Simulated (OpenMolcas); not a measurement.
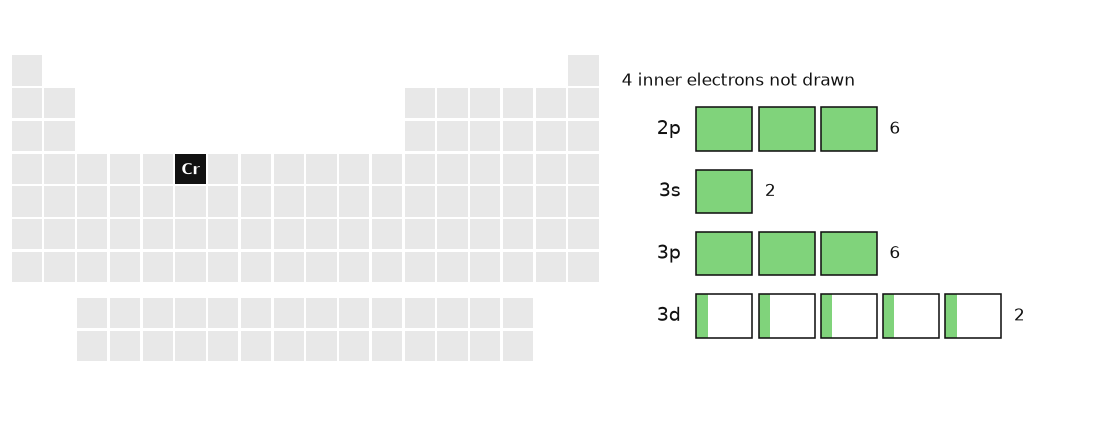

*Left, the place of chromium in the periodic table; right, the outer shells of the leading configuration of the lowest level: a box for each of the 2l + 1 orbitals, shaded by the share of the shell that is filled, with the electron count at the right.*

## Run report: Cr⁴⁺, multiconfigurational calculation

Cr⁴⁺, among 5 point charges of −2.5 e at 1.94 Å, square pyramid (C4v), axial distortion 1.01, whose field is part of the energies. Computed at this level: state-averaged SS-CASPT2, IPEA shift 0.25, imaginary shift 0.1 hartree, closed shells 3s 3p correlated, active space 2 electrons in the shell 3d, basis ANO-RCC-VDZP, DKH2 scalar Hamiltonian, spin-orbit coupling by RASSI with atomic mean-field integrals (OpenMolcas).

### Input
```
&GATEWAY
Coord
1

Cr 0.0 0.0 0.0
Basis=ANO-RCC-VDZP
Group=NoSym
NoMove
AngMom=0.0 0.0 0.0
AMFI
XField
5 Angstrom 0
1.940000 0.000000 0.000000 -2.500000
0.000000 1.940000 0.000000 -2.500000
-1.940000 0.000000 0.000000 -2.500000
0.000000 -1.940000 0.000000 -2.500000
0.000000 0.000000 1.959400 -2.500000
&SEWARD
&RASSCF
FileOrb=start.orb
Symmetry=1
Spin=3
nActEl=2 0 0
Inactive=9
Ras2=5
CIRoot=10 10 1
SDav=10
CIMx=300
Iter=120 100
PrWF=0.3
OrbListing=Nothing
MaxOrb=0
>>> COPY $Project.JobIph JOB001
&RASSCF
FileOrb=start.orb
Symmetry=1
Spin=1
nActEl=2 0 0
Inactive=9
Ras2=5
CIRoot=15 15 1
SDav=15
CIMx=300
Iter=120 100
PrWF=0.3
OrbListing=Nothing
MaxOrb=0
>>> COPY $Project.JobIph JOB002
&RASSI
NrOfJobIphs=2 10 15
1 2 3 4 5 6 7 8 9 10
1 2 3 4 5 6 7 8 9 10 11 12 13 14 15
IphNames
JOB001
JOB002
EJob
SpinOrbit
DIPRint=1.0
SOCoupling=1000.0
Subsets=2
Property=9
'ANGMOM' 1 'ANGMOM' 2 'ANGMOM' 3 'MLTPL  1' 1 'MLTPL  1' 2 'MLTPL  1' 3
'AMFI' 1 'AMFI' 2 'AMFI' 3
SOProperty=3
'ANGMOM' 1 'ANGMOM' 2 'ANGMOM' 3
>>> COPY JOB001 $Project.JobIph
&CASPT2
Multistate=10 1 2 3 4 5 6 7 8 9 10
NoMult
Frozen=5
IPEA=0.25
Imaginary=0.1
MaxIter=60
WThr=0.0 0.3 0.05
PrWF=0.5
NoMix
>>> COPY JOB002 $Project.JobIph
&CASPT2
Multistate=15 1 2 3 4 5 6 7 8 9 10 11 12 13 14 15
NoMult
Frozen=5
IPEA=0.25
Imaginary=0.1
MaxIter=60
WThr=0.0 0.3 0.05
PrWF=0.5
NoMix
```

The file start.orb holds starting orbitals from an earlier step. A driver script formed the levels outside the program, from RASSI's spin-orbit matrix and the CASPT2 energies (for multi-state variants, the effective Hamiltonian), averaged over the components of each term or state. The log and the time are those of the CASPT2 step.

Hardware: 1 thread of Arm Neoverse V2, 24 GiB of memory available, shared host.

Run as:
```bash
OMP_NUM_THREADS=1 MOLCAS_MEM=1689 MOLCAS_PROJECT=a pymolcas a.inp > a.log  # once for each step of the input, in one work folder
```

### The program's output (extracts)
```
--- CASPT2 ---
Orbital specifications:
      -----------------------

      Symmetry species                           1
                                                 a
      Frozen orbitals                            5
      Inactive orbitals                          4
      Active orbitals                            5
      Secondary orbitals                        20
      Deleted orbitals                           0
      Number of basis functions                 34
Type of calculation                        SS-CASPT2
      Fock operator                              state-specific
      IPEA shift                                 0.25
      Real shift                                 0.00
      Imaginary shift                            0.10
      The input orbitals will be transformed to quasi-canonical
Reference energy:       -1059.6541127465
      E2 (Non-variational):      -0.2298132073
      Shift correction:          -0.0000640775
      E2 (Variational):          -0.2298772849
      Total energy:           -1059.8839900314
      Residual norm:              0.0000001759
      Reference weight:           0.96448
      Contributions to the CASPT2 correlation energy
      Active & Virtual Only:         -0.0036341836
      One Inactive Excited:          -0.0777519399
      Two Inactive Excited:          -0.1484270838
Reference energy:       -1059.6472695233
      E2 (Non-variational):      -0.2330789686
      Shift correction:          -0.0001033662
      E2 (Variational):          -0.2331823348
      Total energy:           -1059.8804518581
      Residual norm:              0.0000003193
      Reference weight:           0.96269
      Contributions to the CASPT2 correlation energy
      Active & Virtual Only:         -0.0041354777
      One Inactive Excited:          -0.0792739155
      Two Inactive Excited:          -0.1496695754
::    CASPT2 Root  1     Total energy:  -1059.88399003
::    CASPT2 Root  2     Total energy:  -1059.88045186
::    CASPT2 Root  3     Total energy:  -1059.88045186
::    CASPT2 Root  4     Total energy:  -1059.86659220
::    CASPT2 Root  5     Total energy:  -1059.85906172
::    CASPT2 Root  6     Total energy:  -1059.85906172
::    CASPT2 Root  7     Total energy:  -1059.84573905
::    CASPT2 Root  8     Total energy:  -1059.80362232
::    CASPT2 Root  9     Total energy:  -1059.80362232
::    CASPT2 Root 10     Total energy:  -1059.75450873
--- CASPT2 ---
Orbital specifications:
      -----------------------

      Symmetry species                           1
                                                 a
      Frozen orbitals                            5
      Inactive orbitals                          4
      Active orbitals                            5
      Secondary orbitals                        20
      Deleted orbitals                           0
      Number of basis functions                 34
Type of calculation                        SS-CASPT2
      Fock operator                              state-specific
      IPEA shift                                 0.25
      Real shift                                 0.00
      Imaginary shift                            0.10
      The input orbitals will be transformed to quasi-canonical
Reference energy:       -1059.5796306108
      E2 (Non-variational):      -0.2427711125
      Shift correction:          -0.0000787300
      E2 (Variational):          -0.2428498425
      Total energy:           -1059.8224804533
      Residual norm:              0.0000009395
      Reference weight:           0.96094
      Contributions to the CASPT2 correlation energy
      Active & Virtual Only:         -0.0082586952
      One Inactive Excited:          -0.0784250777
      Two Inactive Excited:          -0.1560873397
Reference energy:       -1059.5756864340
      E2 (Non-variational):      -0.2407179842
      Shift correction:          -0.0000727197
      E2 (Variational):          -0.2407907038
      Total energy:           -1059.8164771378
      Residual norm:              0.0000002725
      Reference weight:           0.96179
      Contributions to the CASPT2 correlation energy
      Active & Virtual Only:         -0.0075236724
      One Inactive Excited:          -0.0787294475
      Two Inactive Excited:          -0.1544648643
::    CASPT2 Root  1     Total energy:  -1059.82248045
::    CASPT2 Root  2     Total energy:  -1059.81647714
::    CASPT2 Root  3     Total energy:  -1059.81382842
::    CASPT2 Root  4     Total energy:  -1059.81382844
::    CASPT2 Root  5     Total energy:  -1059.80711990
::    CASPT2 Root  6     Total energy:  -1059.78817170
::    CASPT2 Root  7     Total energy:  -1059.78142609
::    CASPT2 Root  8     Total energy:  -1059.78142609
::    CASPT2 Root  9     Total energy:  -1059.77823415
::    CASPT2 Root 10     Total energy:  -1059.75871015
::    CASPT2 Root 11     Total energy:  -1059.75077870
::    CASPT2 Root 12     Total energy:  -1059.75077871
::    CASPT2 Root 13     Total energy:  -1059.71390474
::    CASPT2 Root 14     Total energy:  -1059.71550596
::    CASPT2 Root 15     Total energy:  -1059.61616090
```

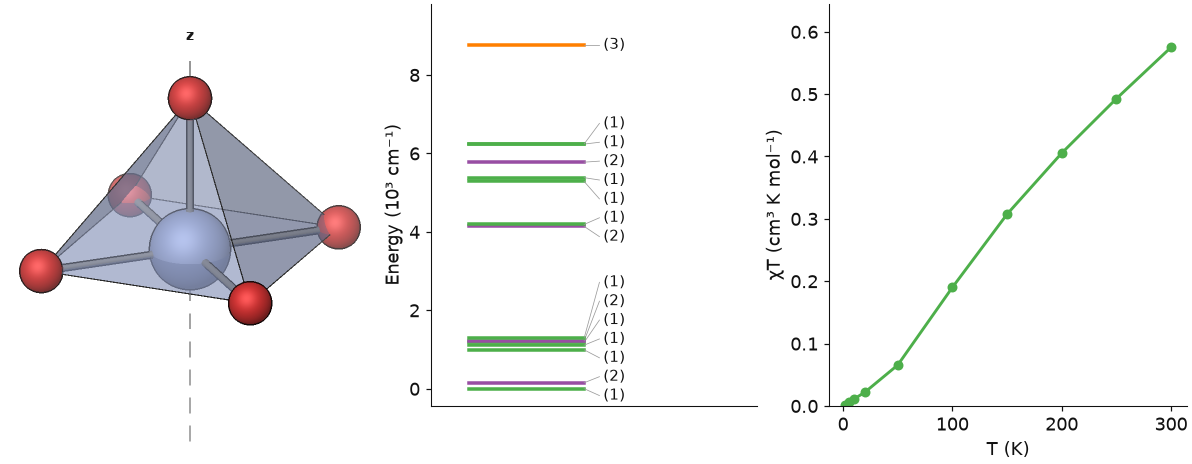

*Cr⁴⁺ (3d²) among 5 point charges of −2.5 e at 1.94 Å, arranged as: square pyramid (C4v), axial distortion 1.01, with its levels and susceptibility. Labels give the representation in O, Td, D4 or D3 as the site allows (double group for half-integer spin) where it could be assigned and, in brackets, the degeneracy; spin-free states, where drawn, share the zero of the spin-orbit levels. Powder susceptibility by Van Vleck's formula.*

The ground level is non-degenerate, 100 % from states of spin multiplicity 3. The next level lies at 151 cm⁻¹. χT is close to 0 cm³ K mol⁻¹ at 2 K and 0.575 at 300 K, an effective moment of 2.14 μB.

### Results in brief

| quantity | value |
| --- | --- |
| outcome | converged |
| energy of the lowest spin-free term | −1059.88399 hartree |
| energy of the lowest spin-orbit level | −1059.88546 hartree |
| CASPT2 correlation energy | −0.2299 hartree |
| largest spread among components of a term | 0.0 cm⁻¹ |
| lowest reference weight | 0.953 |
| wall time | 1.9 s |
| peak memory | 0.35 GiB |

### Remarks

Limits: point charges lack covalency, field too small at true ligand charges.
